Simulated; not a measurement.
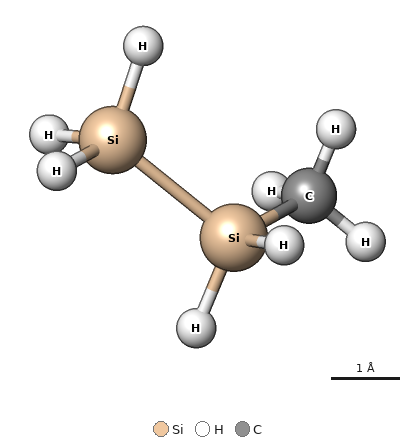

Fig. 1: The starting structure (ball-and-stick view, seen at a tilt). Bond lengths as drawn: C–H 1.09 Å, C–Si 1.87 Å, H–Si 1.49 to 1.50 Å and Si–Si 2.34 Å.

## Geometry relaxation, with input and output: CH8Si2

- system: CH8Si2
- method: RKS PBE0-D4/def2-TZVP

## Input
```yaml
crystal:
  periodic: [false, false, false]
  atoms:
    - {symbol: Si, position_ang: [-0.955042, 0.325702, 0.563377]}
    - {symbol: H, position_ang: [-1.969817, -0.729393, 0.293101]}
    - {symbol: H, position_ang: [-1.670554, 1.518259, 1.099932]}
    - {symbol: C, position_ang: [0.347575, -0.272540, 1.766125]}
    - {symbol: Si, position_ang: [-0.036581, 0.985568, -1.490703]}
    - {symbol: H, position_ang: [-0.113648, -0.541891, 2.719001]}
    - {symbol: H, position_ang: [0.855921, -1.152128, 1.366880]}
    - {symbol: H, position_ang: [1.090350, 0.505464, 1.954645]}
    - {symbol: H, position_ang: [0.579942, -0.167675, -2.229457]}
    - {symbol: H, position_ang: [-1.067929, 1.541264, -2.405981]}
    - {symbol: H, position_ang: [1.051219, 1.985688, -1.319557]}
basis:
  gaussian: {orbitals: def2-TZVP}
hamiltonian: {xc: pbe0, dispersion: d4}
relax: {f_tol: 0.005, max_steps: 200}
```

Launched with:
```bash
dft run in.yaml --threads 8 --pin off --events-out ev --progress --plain --max-ram 19148MiB
```

## Output
```
Functional definition: PBE0
  name "PBE0"
  cite "Adamo & Barone, J. Chem. Phys. 110, 6158 (1999) doi:10.1063/1.478522"
  cite "Perdew, Burke & Ernzerhof, Phys. Rev. Lett. 77, 3865 (1996) doi:10.1103/PhysRevLett.77.3865"
  parent pbe
  parameter a = 0.25
  parameter kappa = 0.804
  parameter beta = 0.06672455060314922
  exchange = (1 - a)*pbe_x(kappa = kappa, mu = beta*pi^2/3) + a*exact_x
  correlation = pbe_c(beta = beta)
1068 factors; their error is unknown
mean field evaluation 1: about -16910.4389 eV, gradient 4.7e1 eV
mean field evaluation 2: about -16908.5773 eV, gradient 5.0e1 eV
mean field evaluation 4: about -16915.3688 eV, gradient 1.2e0 eV
mean field evaluation 8: about -16915.4350 eV, gradient 2.3e-1 eV
mean field evaluation 16: about -16915.4350 eV, gradient 1.9e-5 eV
mean field -16915.43501718 eV, -621.6307711876 hartree, gradient 1.9e-5 eV, S^2 0.000000; 0 other end points of the search recorded, 0 dependent functions left out
the calculation of the forces begins
reference -16915.43505273 eV, -621.6307724940 hartree; 21, 21 occupied and 132, 132 virtual orbitals, 1068 factors
relax step   1: F+E_penalty+E_count = -16915.60813504 eV  Δ(F+E_penalty+E_count) = +0.000e0 eV  max|allowed force component| = 3.143e-1 eV/Å  Δτ_max = 0.0000 Å  (25 SCF iters, accepted)
these checks for a lower state are left out or cut short: starts, cluster_reference, orbital_swaps, neighbouring_geometries, increment
1068 factors; their error is unknown
mean field -16915.44497485 eV, -621.6311371254 hartree, gradient 2.4e-5 eV, S^2 0.000000; 0 other end points of the search recorded, 0 dependent functions left out
the calculation of the forces begins
reference -16915.44501038 eV, -621.6311384309 hartree; 21, 21 occupied and 132, 132 virtual orbitals, 1068 factors
relax step   2: F+E_penalty+E_count = -16915.61857115 eV  Δ(F+E_penalty+E_count) = -1.044e-2 eV  max|allowed force component| = 8.955e-2 eV/Å  Δτ_max = 0.0508 Å  (27 SCF iters, accepted)
these checks for a lower state are left out or cut short: starts, cluster_reference, orbital_swaps, neighbouring_geometries, increment
1068 factors; their error is unknown
mean field -16915.44742411 eV, -621.6312271341 hartree, gradient 2.4e-5 eV, S^2 0.000000; 0 other end points of the search recorded, 0 dependent functions left out
the calculation of the forces begins
reference -16915.44745957 eV, -621.6312284369 hartree; 21, 21 occupied and 132, 132 virtual orbitals, 1068 factors
relax step   3: F+E_penalty+E_count = -16915.62100813 eV  Δ(F+E_penalty+E_count) = -2.437e-3 eV  max|allowed force component| = 4.275e-2 eV/Å  Δτ_max = 0.0364 Å  (28 SCF iters, accepted)
these checks for a lower state are left out or cut short: starts, cluster_reference, orbital_swaps, neighbouring_geometries, increment
1068 factors; their error is unknown
mean field evaluation 32: about -16915.3849 eV, gradient 1.3e-3 eV
mean field -16915.44758678 eV, -621.6312331120 hartree, gradient 2.4e-5 eV, S^2 0.000000; 0 other end points of the search recorded, 0 dependent functions left out
the calculation of the forces begins
reference -16915.44762219 eV, -621.6312344131 hartree; 21, 21 occupied and 132, 132 virtual orbitals, 1068 factors
relax step   4: F+E_penalty+E_count = -16915.62123089 eV  Δ(F+E_penalty+E_count) = -2.228e-4 eV  max|allowed force component| = 3.816e-3 eV/Å  Δτ_max = 0.0196 Å  (28 SCF iters, accepted)
these checks for a lower state are left out or cut short: starts, cluster_reference, orbital_swaps, neighbouring_geometries, increment
1068 factors; their error is unknown
mean field -16915.44762295 eV, -621.6312344410 hartree, gradient 2.4e-5 eV, S^2 0.000000; 0 other end points of the search recorded, 0 dependent functions left out
the calculation of the forces begins
reference -16915.44765831 eV, -621.6312357406 hartree; 21, 21 occupied and 132, 132 virtual orbitals, 1068 factors
relax step   5: F+E_penalty+E_count = -16915.62131315 eV  Δ(F+E_penalty+E_count) = -8.226e-5 eV  max|allowed force component| = 1.457e-2 eV/Å  Δτ_max = 0.0203 Å  (28 SCF iters, accepted)
these checks for a lower state are left out or cut short: starts, cluster_reference, orbital_swaps, neighbouring_geometries, increment
1068 factors; their error is unknown
mean field -16915.44765396 eV, -621.6312355807 hartree, gradient 2.4e-5 eV, S^2 0.000000; 0 other end points of the search recorded, 0 dependent functions left out
the calculation of the forces begins
reference -16915.44768930 eV, -621.6312368795 hartree; 21, 21 occupied and 132, 132 virtual orbitals, 1068 factors
relax step   6: F+E_penalty+E_count = -16915.62134113 eV  Δ(F+E_penalty+E_count) = -2.798e-5 eV  max|allowed force component| = 1.141e-2 eV/Å  Δτ_max = 0.0094 Å  (28 SCF iters, accepted)
these checks for a lower state are left out or cut short: starts, cluster_reference, orbital_swaps, neighbouring_geometries, increment
1068 factors; their error is unknown
mean field -16915.44770771 eV, -621.6312375560 hartree, gradient 2.4e-5 eV, S^2 0.000000; 0 other end points of the search recorded, 0 dependent functions left out
the calculation of the forces begins
reference -16915.44774303 eV, -621.6312388541 hartree; 21, 21 occupied and 132, 132 virtual orbitals, 1068 factors
relax step   7: F+E_penalty+E_count = -16915.62135897 eV  Δ(F+E_penalty+E_count) = -1.785e-5 eV  max|allowed force component| = 4.214e-3 eV/Å  Δτ_max = 0.0116 Å  (28 SCF iters, accepted)
1068 factors; their error is unknown
mean field evaluation 64: about -16915.3805 eV, gradient 1.2e0 eV
```

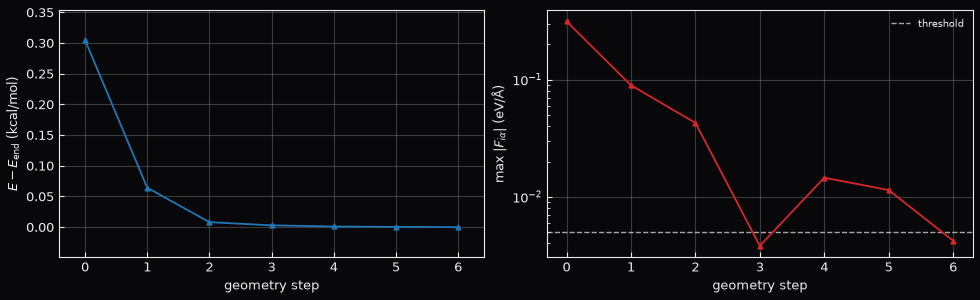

Fig. 2: Progress of the relaxation, step by step (the first geometry is step 0 here and step 1 in the log).

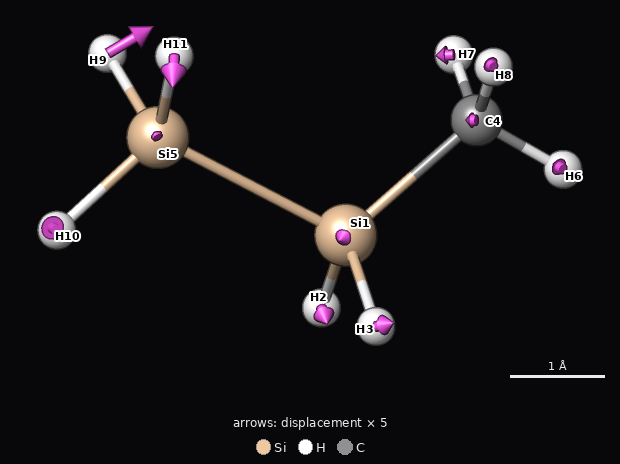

Fig. 3: The starting structure with the displacements as pink arrows, magnified 5 times (ball-and-stick view, seen at a tilt). The two geometries are laid on each other by the best rigid fit. H9 moves most after the best rigid fit: 0.12 Å. By element the largest moves are H 0.12 Å, Si 0.03 Å, C 0.03 Å. Among the contacts that change: Si5–H9 1.502 → 1.490 Å, Si1–C4 1.871 → 1.877 Å, Si1–Si5 2.345 → 2.341 Å. Among the angles that change: H9–Si5–H10 105.6° → 108.3°, H3–Si1–Si5 106.2° → 108.7°. The energy falls by 0.30 kcal/mol in 6 geometry steps. Largest force component: 0.31 eV/Å at the start, 0.0042 eV/Å at the end. (Atoms are counted from 1 in the order of the input.)

```
mean field -16915.44770771 eV, -621.6312375560 hartree, gradient 2.7e-5 eV, S^2 0.000000; 1 other end points of the search recorded, 0 dependent functions left out
the calculation of the forces begins
reference -16915.44774303 eV, -621.6312388541 hartree; 21, 21 occupied and 132, 132 virtual orbitals, 1068 factors
Total energy: -16915.62139430 eV, -621.6376204204 hartree
Atom 0 at    -0.962393     0.358194     0.553742 Å, force     0.001096    -0.002613     0.001979 eV/Å
Atom 1 at    -1.996821    -0.687914     0.313165 Å, force    -0.000051    -0.000306     0.000336 eV/Å
Atom 2 at    -1.653038     1.541844     1.140485 Å, force     0.000085     0.000387    -0.001188 eV/Å
Atom 3 at     0.343135    -0.282642     1.740035 Å, force    -0.000943     0.001045    -0.000319 eV/Å
Atom 4 at    -0.026525     0.975278    -1.500952 Å, force     0.001734     0.002184    -0.004214 eV/Å
Atom 5 at    -0.107829    -0.567745     2.693131 Å, force     0.000002     0.000340    -0.000521 eV/Å
Atom 6 at     0.847038    -1.158659     1.325923 Å, force    -0.000452     0.000338    -0.000363 eV/Å
Atom 7 at     1.097732     0.482376     1.935469 Å, force    -0.000051    -0.000817    -0.000052 eV/Å
Atom 8 at     0.647913    -0.189842    -2.138690 Å, force    -0.001118    -0.000043     0.002022 eV/Å
Atom 9 at    -1.068890     1.481229    -2.435202 Å, force     0.000672    -0.000308     0.002384 eV/Å
Atom 10 at     0.991115     2.046199    -1.309743 Å, force    -0.000971    -0.000208    -0.000064 eV/Å
Dipole moment:     0.091086    -0.071970     0.156383 e Å
```

## Trajectory as extended XYZ (Å, eV, eV/Å), 7 frames, from step=1 to step=7
```
11
Properties=species:S:1:pos:R:3:forces:R:3 step=1 energy=-16915.60813
Si   -0.9550    0.3257    0.5634   -0.0141   0.1914  -0.2155
H    -1.9698   -0.7294    0.2931   -0.0083  -0.0340   0.0447
H    -1.6706    1.5183    1.0999   -0.0165  -0.0353   0.0761
C     0.3476   -0.2725    1.7661   -0.0468  -0.0142   0.0398
Si   -0.0366    0.9856   -1.4907    0.1915  -0.3143  -0.2619
H    -0.1136   -0.5419    2.7190    0.0273  -0.0241   0.0064
H     0.8559   -1.1521    1.3669    0.0388  -0.0047   0.0288
H     1.0903    0.5055    1.9546    0.0063  -0.0189  -0.0187
H     0.5799   -0.1677   -2.2295   -0.0812   0.0758   0.1738
H    -1.0679    1.5413   -2.4060   -0.0628   0.0892   0.0619
H     1.0512    1.9857   -1.3196   -0.0342   0.0892   0.0647
11
Properties=species:S:1:pos:R:3:forces:R:3 step=2 energy=-16915.61857
Si   -0.9553    0.3458    0.5451   -0.0301  -0.0110  -0.0102
H    -1.9678   -0.7190    0.2987   -0.0152  -0.0185  -0.0055
H    -1.6809    1.5127    1.1260    0.0264   0.0086  -0.0315
C     0.3431   -0.2665    1.7490    0.0045  -0.0126   0.0355
Si   -0.0172    0.9657   -1.5089   -0.0345   0.0025   0.0204
H    -0.1151   -0.5479    2.6999    0.0078  -0.0034  -0.0045
H     0.8605   -1.1401    1.3474    0.0176  -0.0046   0.0061
H     1.0843    0.5109    1.9449    0.0183  -0.0030   0.0032
H     0.5924   -0.2095   -2.2033   -0.0417   0.0896   0.0488
H    -1.0729    1.5513   -2.3812    0.0410  -0.0239  -0.0364
H     1.0403    1.9949   -1.3002    0.0060  -0.0238  -0.0260
11
Properties=species:S:1:pos:R:3:forces:R:3 step=3 energy=-16915.62101
Si   -0.9613    0.3470    0.5493    0.0019  -0.0031   0.0028
H    -1.9808   -0.7129    0.3048   -0.0011   0.0016   0.0013
H    -1.6713    1.5242    1.1257    0.0011   0.0011   0.0026
C     0.3436   -0.2727    1.7473    0.0384   0.0126  -0.0427
Si   -0.0251    0.9726   -1.5028   -0.0058  -0.0001   0.0019
H    -0.1076   -0.5567    2.6990   -0.0223  -0.0114   0.0360
H     0.8592   -1.1458    1.3405   -0.0043   0.0091   0.0053
H     1.0895    0.5018    1.9414   -0.0112  -0.0118  -0.0038
H     0.6043   -0.1981   -2.1747    0.0026  -0.0012   0.0036
H    -1.0648    1.5301   -2.4096   -0.0029  -0.0002  -0.0090
H     1.0258    2.0089   -1.3036    0.0038   0.0035   0.0021
11
Properties=species:S:1:pos:R:3:forces:R:3 step=4 energy=-16915.62123
Si   -0.9631    0.3506    0.5512    0.0007   0.0009  -0.0032
H    -1.9873   -0.7052    0.3086    0.0001   0.0010   0.0009
H    -1.6667    1.5294    1.1321    0.0009   0.0005   0.0012
C     0.3440   -0.2753    1.7435    0.0015  -0.0002  -0.0038
Si   -0.0261    0.9735   -1.5017   -0.0029  -0.0002   0.0022
H    -0.1067   -0.5612    2.6964   -0.0008  -0.0003   0.0003
H     0.8567   -1.1481    1.3333   -0.0002  -0.0013   0.0010
H     1.0914    0.4970    1.9377   -0.0001  -0.0003   0.0016
H     0.6175   -0.1972   -2.1603    0.0015   0.0000   0.0016
H    -1.0640    1.5155   -2.4203   -0.0001  -0.0012  -0.0018
H     1.0159    2.0193   -1.3030   -0.0006   0.0011   0.0001
11
Properties=species:S:1:pos:R:3:forces:R:3 step=5 energy=-16915.62131
Si   -0.9645    0.3545    0.5528    0.0027   0.0004  -0.0015
H    -1.9937   -0.6969    0.3122    0.0009   0.0014   0.0002
H    -1.6610    1.5355    1.1379    0.0001  -0.0003  -0.0001
C     0.3440   -0.2784    1.7401   -0.0146  -0.0045   0.0120
Si   -0.0269    0.9744   -1.5006    0.0001   0.0012  -0.0035
H    -0.1061   -0.5656    2.6936    0.0078   0.0044  -0.0133
H     0.8533   -1.1516    1.3270    0.0004  -0.0041  -0.0017
H     1.0938    0.4911    1.9350    0.0037   0.0039   0.0031
H     0.6321   -0.1950   -2.1463    0.0004   0.0002   0.0005
H    -1.0642    1.4991   -2.4303    0.0024  -0.0018   0.0049
H     1.0046    2.0312   -1.3039   -0.0038  -0.0007  -0.0006
11
Properties=species:S:1:pos:R:3:forces:R:3 step=6 energy=-16915.62134
Si   -0.9639    0.3562    0.5532    0.0031   0.0004   0.0004
H    -1.9956   -0.6927    0.3130    0.0006   0.0007  -0.0001
H    -1.6574    1.5386    1.1391   -0.0004  -0.0004   0.0001
C     0.3437   -0.2803    1.7396   -0.0114  -0.0027   0.0090
Si   -0.0268    0.9749   -1.5005    0.0004   0.0002  -0.0042
H    -0.1066   -0.5671    2.6929    0.0057   0.0033  -0.0095
H     0.8510   -1.1544    1.3257   -0.0001  -0.0026  -0.0016
H     1.0954    0.4874    1.9349    0.0026   0.0024   0.0019
H     0.6392   -0.1933   -2.1414   -0.0001   0.0014   0.0001
H    -1.0660    1.4909   -2.4331    0.0025  -0.0015   0.0043
H     0.9985    2.0381   -1.3061   -0.0031  -0.0012  -0.0006
11
Properties=species:S:1:pos:R:3:forces:R:3 step=7 energy=-16915.62136
Si   -0.9624    0.3582    0.5537    0.0011  -0.0026   0.0020
H    -1.9968   -0.6879    0.3132   -0.0001  -0.0003   0.0003
H    -1.6530    1.5418    1.1405    0.0001   0.0004  -0.0012
C     0.3431   -0.2826    1.7400   -0.0009   0.0010  -0.0003
Si   -0.0265    0.9753   -1.5010    0.0017   0.0022  -0.0042
H    -0.1078   -0.5677    2.6931    0.0000   0.0003  -0.0005
H     0.8470   -1.1587    1.3259   -0.0005   0.0003  -0.0004
H     1.0977    0.4824    1.9355   -0.0001  -0.0008  -0.0001
H     0.6479   -0.1898   -2.1387   -0.0011   0.0000   0.0020
H    -1.0689    1.4812   -2.4352    0.0007  -0.0003   0.0024
H     0.9911    2.0462   -1.3097   -0.0010  -0.0002  -0.0001
```

## Summary

```json
{"quantity": "outcome", "value": "converged"}
{"quantity": "total energy", "value": "−16915.6214 eV"}
{"quantity": "mean-field energy", "value": "−16915.4477 eV"}
{"quantity": "dispersion energy", "value": "−0.1737 eV"}
{"quantity": "SCF solution under orbital rotations", "value": "stable"}
{"quantity": "largest force (length of the vector) at the end", "value": "0.005 eV/Å"}
{"quantity": "dipole moment", "value": "0.94 D"}
{"quantity": "hardware", "value": "8 threads of AMD EPYC, 31 GiB of memory available, shared host"}
{"quantity": "wall time", "value": "3.8 s (CPU time 24 s)"}
{"quantity": "peak memory", "value": "0.57 GiB"}
```
